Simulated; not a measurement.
System: rocksalt KBr, space group Fm-3m, 2 atoms in the primitive cell, in a cell relaxed beforehand; cubic a = 6.375 Å. Here equal engineering shears of ±0.5 % are applied in xy, yz and zx, and the atoms are carried along without relaxing. Method: LDA, built-in PAW set, no spin polarisation, no spin-orbit coupling, 6×6×6 k mesh, 420 eV cutoff, fixed occupations.

Unstrained, the conduction levels that are followed lie 4.32 eV (Γ), 5.42 eV (X) and 6.46 eV (L) above the valence top at Γ.

Question: How will the band edges respond?

Answer: For each 1 % of strain: 0 meV at Γ, 0 meV at X, +7 meV at L [111] and −2 meV at L [1−1−1]/[1−11]/[11−1]. For the L levels, with εxy half the engineering shear γ, E[111] − E[others] = (8/3) Ξu εxy = (4/3) Ξu γ. The splitting is +9 meV for γ = 1 %, so Ξu = 0.7 eV. The threefold valence top splits at 36 meV for each 1 % of strain; at positive shear the single level lies below the pair.

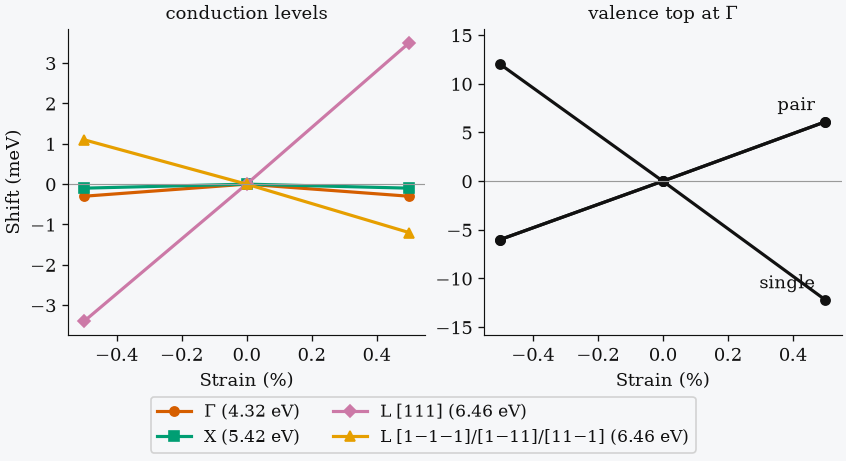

Shifts of the lowest conduction level at the points named, against the centre of the valence top at Γ (unstrained energies in the legend), and the splitting of that top about its centre. Directions are on the cubic axes.

Spin-orbit coupling is left out, which matters for Br. The PAW data sets were made with another functional. LDA, GGA and most meta-GGA functionals understate gaps. Spin-orbit coupling, left out here, splits this threefold top even without strain.

Run times: 3 timed runs behind this (inputs of 2 atoms) needed 1.5 to 2.5 s of wall time each, on one thread of Arm Neoverse V1. Launch command: `dft run input.yaml --threads 1 --pin off --max-ram 3072MiB --backend cpu --events-out ev --progress --plain --runs-dir out`. The hosts were shared, so the times are rough. The program was a development build.
